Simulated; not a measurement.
## Molecular dynamics of C$_{2}$H$_{5}$BOSi (part 1 of 2)

- system: C$_{2}$H$_{5}$BOSi, SMILES OB1C=C1[SiH3]
- method: RKS BLYP-d3bjatm/6-31G*

The geometry comes from this level: PBE0-D4/def2-TZVP. Figures and captions count atoms from 1; the log counts them from 0 in places.

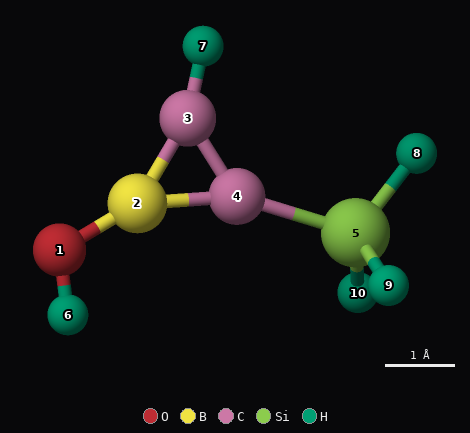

Figure 1. The starting structure (ball-and-stick view, seen at a tilt; atoms are numbered from 1 in the order of the input). Bond lengths as drawn: B–C 1.46 to 1.49 Å, B–O 1.35 Å, C–C 1.36 Å, C–H 1.08 Å, C–Si 1.85 Å, H–O 0.96 Å and H–Si 1.49 Å.

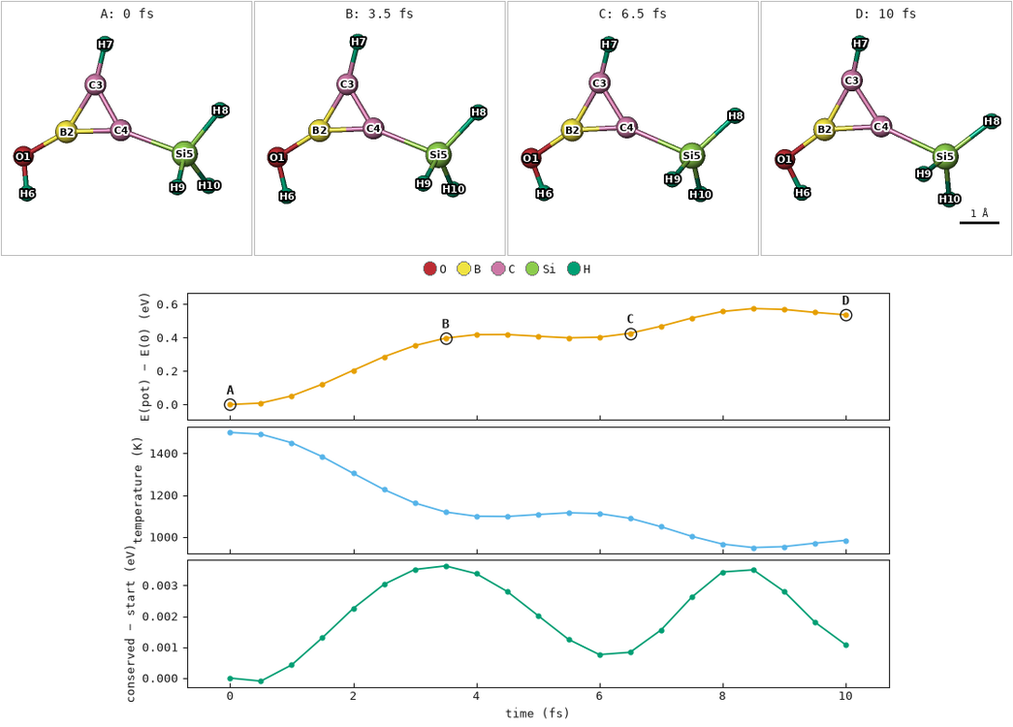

Figure 2. Frames of the molecular dynamics (ball-and-stick, seen at a tilt) above the curves, on which the letters mark them. The trajectory kept here has 21 frames over 10 fs. The temperature starts at 1500 K, ranges from 949 to 1500 K and averages 1027 K over the second half. The potential energy ends 0.537 eV above its first value. The conserved quantity stays within 0.0037 eV. After an unweighted best fit of the last frame on the first, the root-mean-square displacement is 0.33 Å.

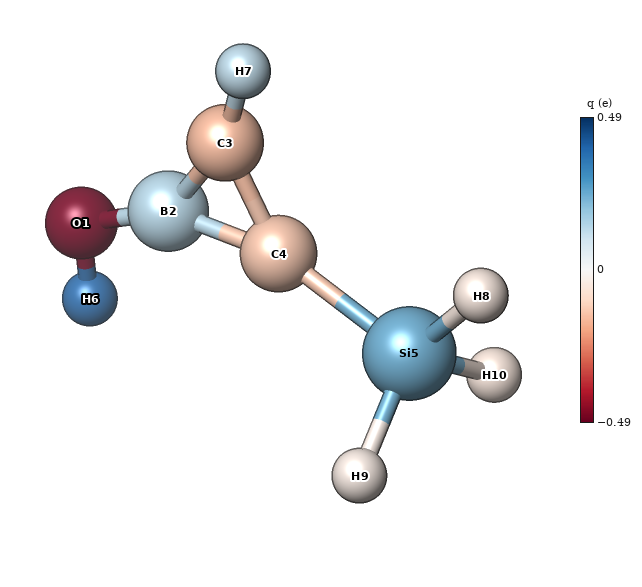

Figure 3. Mulliken charges, as the colour of each atom (ball-and-stick view, seen at a tilt; atoms are numbered from 1 in the order of the input). By element: O −0.47, B +0.14, C −0.15 to −0.13, Si +0.24 and H −0.06 to +0.39 e.

The input and output of the run follow.

### Input
```yaml
crystal:
  periodic: [false, false, false]
  atoms:
    - {symbol: O, position_ang: [-1.944351, 0.327083, -1.945793]}
    - {symbol: B, position_ang: [-0.793034, -0.011098, -1.326641]}
    - {symbol: C, position_ang: [0.543970, -0.600088, -1.332915]}
    - {symbol: C, position_ang: [0.112010, -0.090995, -0.147175]}
    - {symbol: Si, position_ang: [0.710787, 0.114591, 1.589073]}
    - {symbol: H, position_ang: [-2.573666, 0.758688, -1.363553]}
    - {symbol: H, position_ang: [1.447694, -1.089121, -1.675219]}
    - {symbol: H, position_ang: [2.064285, -0.473219, 1.773759]}
    - {symbol: H, position_ang: [0.757770, 1.563547, 1.916228]}
    - {symbol: H, position_ang: [-0.242366, -0.550489, 2.515136]}
basis:
  gaussian: {orbitals: "6-31G*"}
hamiltonian: {xc: {name: BLYP}, dispersion: d3bjatm}
md: {timestep: 0.5 fs, n_steps: 20, ensemble: nvt_nose_hoover, temperature: 1500, initial_velocities: maxwell_boltzmann, seed: 729}
```

Command:
```bash
dft run in.yaml --threads 2 --pin off --events-out ev --progress --plain --max-ram 4352MiB
```

### The program's output
```
Functional definition: BLYP
  name "BLYP"
  cite "Becke, Phys. Rev. A 38, 3098 (1988) doi:10.1103/PhysRevA.38.3098"
  cite "Lee, Yang & Parr, Phys. Rev. B 37, 785 (1988) doi:10.1103/PhysRevB.37.785"
  parameter beta = 0.0042
  parameter a = 0.04918
  parameter b = 0.132
  parameter c = 0.2533
  parameter d = 0.349
  exchange = b88_x(beta = beta)
  correlation = lyp_c(a = a, b = b, c = c, d = d)
1028 factors; their error is unknown
mean field evaluation 1: about -12743.7285 eV, gradient 6.6e1 eV
mean field evaluation 2: about -12727.0013 eV, gradient 1.1e2 eV
mean field evaluation 4: about -12753.1430 eV, gradient 9.6e0 eV
mean field evaluation 8: about -12753.3461 eV, gradient 1.6e-1 eV
mean field evaluation 16: about -12753.2661 eV, gradient 1.3e-4 eV
mean field -12753.26605716 eV, -468.6738831263 hartree, gradient 1.6e-5 eV, S^2 0.000000; 0 other end points of the search recorded, 0 dependent functions left out
the calculation of the forces begins
reference -12753.26638886 eV, -468.6738953161 hartree; 22, 22 occupied and 67, 67 virtual orbitals, 1028 factors
md step     0: t =     0.00 fs  T =  1500.0 K  F+E_penalty+E_count = -12753.69607778 eV  E_kin = 1.551120 eV  conserved = -12752.14495779 eV  (29 SCF iters)
these checks for a lower state are left out or cut short: starts, cluster_reference, orbital_swaps, neighbouring_geometries, increment
1028 factors; their error is unknown
mean field -12753.25762575 eV, -468.6735732777 hartree, gradient 2.6e-5 eV, S^2 0.000000; 0 other end points of the search recorded, 0 dependent functions left out
[... from here on the field's lines of each further geometry are left out, up to the last ...]
md step     1: t =     0.50 fs  T =  1491.7 K  F+E_penalty+E_count = -12753.68757091 eV  E_kin = 1.542516 eV  conserved = -12752.14505487 eV  (31 SCF iters, 3 dispersion substeps)
md step     2: t =     1.00 fs  T =  1450.4 K  F+E_penalty+E_count = -12753.64441228 eV  E_kin = 1.499880 eV  conserved = -12752.14453257 eV  (31 SCF iters, 3 dispersion substeps)
md step     3: t =     1.50 fs  T =  1383.7 K  F+E_penalty+E_count = -12753.57448799 eV  E_kin = 1.430841 eV  conserved = -12752.14365115 eV  (31 SCF iters, 3 dispersion substeps)
md step     4: t =     2.00 fs  T =  1304.3 K  F+E_penalty+E_count = -12753.49148918 eV  E_kin = 1.348795 eV  conserved = -12752.14270654 eV  (31 SCF iters, 3 dispersion substeps)
md step     5: t =     2.50 fs  T =  1226.6 K  F+E_penalty+E_count = -12753.41033169 eV  E_kin = 1.268434 eV  conserved = -12752.14192613 eV  (31 SCF iters, 3 dispersion substeps)
md step     6: t =     3.00 fs  T =  1162.5 K  F+E_penalty+E_count = -12753.34349290 eV  E_kin = 1.202102 eV  conserved = -12752.14144634 eV  (31 SCF iters, 3 dispersion substeps)
md step     7: t =     3.50 fs  T =  1119.3 K  F+E_penalty+E_count = -12753.29872516 eV  E_kin = 1.157490 eV  conserved = -12752.14132913 eV  (31 SCF iters, 3 dispersion substeps)
md step     8: t =     4.00 fs  T =  1099.1 K  F+E_penalty+E_count = -12753.27798102 eV  E_kin = 1.136547 eV  conserved = -12752.14158083 eV  (31 SCF iters, 3 dispersion substeps)
md step     9: t =     4.50 fs  T =  1098.0 K  F+E_penalty+E_count = -12753.27730874 eV  E_kin = 1.135369 eV  conserved = -12752.14215348 eV  (31 SCF iters, 3 dispersion substeps)
md step    10: t =     5.00 fs  T =  1107.3 K  F+E_penalty+E_count = -12753.28768609 eV  E_kin = 1.145051 eV  conserved = -12752.14293099 eV  (31 SCF iters, 3 dispersion substeps)
md step    11: t =     5.50 fs  T =  1115.7 K  F+E_penalty+E_count = -12753.29699488 eV  E_kin = 1.153680 eV  conserved = -12752.14370802 eV  (31 SCF iters, 3 dispersion substeps)
md step    12: t =     6.00 fs  T =  1111.8 K  F+E_penalty+E_count = -12753.29338003 eV  E_kin = 1.149689 eV  conserved = -12752.14419785 eV  (32 SCF iters, 3 dispersion substeps)
md step    13: t =     6.50 fs  T =  1089.1 K  F+E_penalty+E_count = -12753.26972633 eV  E_kin = 1.126236 eV  conserved = -12752.14412313 eV  (32 SCF iters, 3 dispersion substeps)
md step    14: t =     7.00 fs  T =  1049.3 K  F+E_penalty+E_count = -12753.22774405 eV  E_kin = 1.085109 eV  conserved = -12752.14340613 eV  (32 SCF iters, 3 dispersion substeps)
md step    15: t =     7.50 fs  T =  1003.2 K  F+E_penalty+E_count = -12753.17882956 eV  E_kin = 1.037407 eV  conserved = -12752.14234253 eV  (32 SCF iters, 3 dispersion substeps)
md step    16: t =     8.00 fs  T =   966.0 K  F+E_penalty+E_count = -12753.13935704 eV  E_kin = 0.998910 eV  conserved = -12752.14152588 eV  (33 SCF iters, 3 dispersion substeps)
md step    17: t =     8.50 fs  T =   949.2 K  F+E_penalty+E_count = -12753.12174906 eV  E_kin = 0.981544 eV  conserved = -12752.14145738 eV  (33 SCF iters, 3 dispersion substeps)
md step    18: t =     9.00 fs  T =   953.9 K  F+E_penalty+E_count = -12753.12707115 eV  E_kin = 0.986361 eV  conserved = -12752.14215203 eV  (29 SCF iters, 3 dispersion substeps)
md step    19: t =     9.50 fs  T =   970.2 K  F+E_penalty+E_count = -12753.14475802 eV  E_kin = 1.003264 eV  conserved = -12752.14314587 eV  (33 SCF iters, 3 dispersion substeps)
the calculation of the forces begins
reference -12752.73091937 eV, -468.6542171754 hartree; 22, 22 occupied and 67, 67 virtual orbitals, 1028 factors
1028 factors; their error is unknown
mean field evaluation 192: about -12752.7306 eV, gradient 2.9e-3 eV
mean field -12752.73058973 eV, -468.6542050615 hartree, gradient 2.4e-5 eV, S^2 0.000000; 1 other end points of the search recorded, 0 dependent functions left out
the calculation of the forces begins
reference -12752.73091937 eV, -468.6542171753 hartree; 22, 22 occupied and 67, 67 virtual orbitals, 1028 factors
md step    20: t =    10.00 fs  T =   983.9 K  F+E_penalty+E_count = -12753.15939709 eV  E_kin = 1.017402 eV  conserved = -12752.14387816 eV  (30 SCF iters, 3 dispersion substeps)
Total energy: -12753.15972672 eV, -468.6699755549 hartree
Atom 0 at    -1.970726     0.364724    -1.858157 Å, force    -0.672843     0.152418    -0.176768 eV/Å
Atom 1 at    -0.763006    -0.012594    -1.392667 Å, force     0.863014    -0.748710     0.687825 eV/Å
Atom 2 at     0.584417    -0.611031    -1.470722 Å, force    -0.995758     1.352023     1.653663 eV/Å
Atom 3 at     0.137316    -0.222826    -0.191577 Å, force     0.817136    -0.214079    -0.396904 eV/Å
Atom 4 at     0.695106     0.146520     1.646019 Å, force    -1.848251    -0.776558    -1.831463 eV/Å
Atom 5 at    -2.485215     0.496117    -1.035863 Å, force    -0.412386     0.263587    -0.181901 eV/Å
Atom 6 at     1.569294    -0.809898    -1.797771 Å, force     1.107106    -0.733018    -0.705053 eV/Å
Atom 7 at     1.886390    -0.602426     2.163820 Å, force    -0.113744     0.111247     0.072129 eV/Å
Atom 8 at     0.914408     1.609243     1.459668 Å, force     0.083318     0.132394     0.596374 eV/Å
Atom 9 at    -0.681148    -0.253385     2.278128 Å, force     1.172408     0.460696     0.282098 eV/Å
Dipole moment:     0.086130     0.051926     0.398675 e Å
```

### Trajectory as extended XYZ (Å, eV, eV/Å), 21 frames, from step=0 to step=20
```
10
Properties=species:S:1:pos:R:3:forces:R:3 step=0 time_fs=0.0 energy=-12753.69608 temperature=1500.0
O    -1.9444    0.3271   -1.9458    0.0009  -0.2610  -0.9693
B    -0.7930   -0.0111   -1.3266   -0.2064   0.0865  -0.0170
C     0.5440   -0.6001   -1.3329    0.3464  -0.3243  -0.6499
C     0.1120   -0.0910   -0.1472   -0.0291   0.2334   0.8272
Si    0.7108    0.1146    1.5891    0.0093  -0.0012   0.0142
H    -2.5737    0.7587   -1.3636   -0.5339   0.3955   0.5984
H     1.4477   -1.0891   -1.6752    0.3209  -0.1727  -0.1101
H     2.0643   -0.4732    1.7738    0.1795  -0.0653   0.0651
H     0.7578    1.5635    1.9162    0.0162   0.1827   0.0848
H    -0.2424   -0.5505    2.5151   -0.1038  -0.0734   0.1566
10
Properties=species:S:1:pos:R:3:forces:R:3 step=1 time_fs=0.5 energy=-12753.68757 temperature=1491.7
O    -1.9443    0.3284   -1.9417   -0.4370   0.0496  -0.5379
B    -0.7885   -0.0117   -1.3293   -0.5761   0.1682  -0.1286
C     0.5407   -0.5987   -1.3368    1.2737  -0.7561  -1.1016
C     0.1126   -0.0986   -0.1544    0.0427   0.3600   1.3936
Si    0.7100    0.1158    1.5930    0.1006   0.1968  -0.3254
H    -2.5784    0.7503   -1.3348   -0.0849   0.0912   0.1666
H     1.4712   -1.0769   -1.6825   -0.2230   0.0639   0.0511
H     2.0617   -0.4832    1.7922    0.0946  -0.0305   0.0660
H     0.7666    1.5825    1.8870    0.0081  -0.0173   0.0920
H    -0.2636   -0.5354    2.4900   -0.1987  -0.1257   0.3243
10
Properties=species:S:1:pos:R:3:forces:R:3 step=2 time_fs=1.0 energy=-12753.64441 temperature=1450.4
O    -1.9442    0.3296   -1.9377   -0.8504   0.3273  -0.1004
B    -0.7842   -0.0123   -1.3319   -0.9417   0.2521  -0.2354
C     0.5377   -0.5974   -1.3409    2.1303  -1.1251  -1.5109
C     0.1131   -0.1062   -0.1613    0.1120   0.4755   1.9270
Si    0.7093    0.1169    1.5969    0.1957   0.3839  -0.6362
H    -2.5834    0.7422   -1.3057    0.3419  -0.1809  -0.2709
H     1.4942   -1.0645   -1.6897   -0.7057   0.2472   0.1846
H     2.0593   -0.4933    1.8109    0.0039   0.0085   0.0647
H     0.7754    1.6014    1.8580   -0.0021  -0.2215   0.1049
H    -0.2853   -0.5207    2.4657   -0.2838  -0.1669   0.4726
10
Properties=species:S:1:pos:R:3:forces:R:3 step=3 time_fs=1.5 energy=-12753.57449 temperature=1383.7
O    -1.9443    0.3310   -1.9336   -1.1939   0.5455   0.2949
B    -0.7800   -0.0129   -1.3346   -1.2861   0.3320  -0.3330
C     0.5352   -0.5963   -1.3453    2.8748  -1.4163  -1.8584
C     0.1137   -0.1137   -0.1679    0.1785   0.5753   2.4095
Si    0.7085    0.1182    1.6008    0.2806   0.5475  -0.9120
H    -2.5876    0.7336   -1.2772    0.6989  -0.3934  -0.6653
H     1.5155   -1.0516   -1.6964   -1.1013   0.3717   0.2832
H     2.0570   -0.5033    1.8297   -0.0882   0.0498   0.0617
H     0.7843    1.6198    1.8292   -0.0140  -0.4198   0.1248
H    -0.3077   -0.5064    2.4425   -0.3493  -0.1924   0.5946
10
Properties=species:S:1:pos:R:3:forces:R:3 step=4 time_fs=2.0 energy=-12753.49149 temperature=1304.3
O    -1.9446    0.3324   -1.9296   -1.4474   0.6962   0.6193
B    -0.7761   -0.0133   -1.3374   -1.5920   0.4015  -0.4167
C     0.5332   -0.5955   -1.3501    3.4831  -1.6239  -2.1313
C     0.1143   -0.1210   -0.1740    0.2423   0.6558   2.8246
Si    0.7078    0.1194    1.6045    0.3421   0.6781  -1.1482
H    -2.5901    0.7241   -1.2502    0.9633  -0.5371  -0.9880
H     1.5342   -1.0377   -1.7025   -1.4002   0.4403   0.3457
H     2.0544   -0.5132    1.8486   -0.1779   0.0917   0.0572
H     0.7931    1.6371    1.8007   -0.0268  -0.6039   0.1519
H    -0.3309   -0.4925    2.4207   -0.3864  -0.1987   0.6856
```

Cost: the run behind this (10 atoms in its input) needed 35 s of wall time on 2 threads of Arm Neoverse V2. The host was shared with other jobs. The program was a development build.
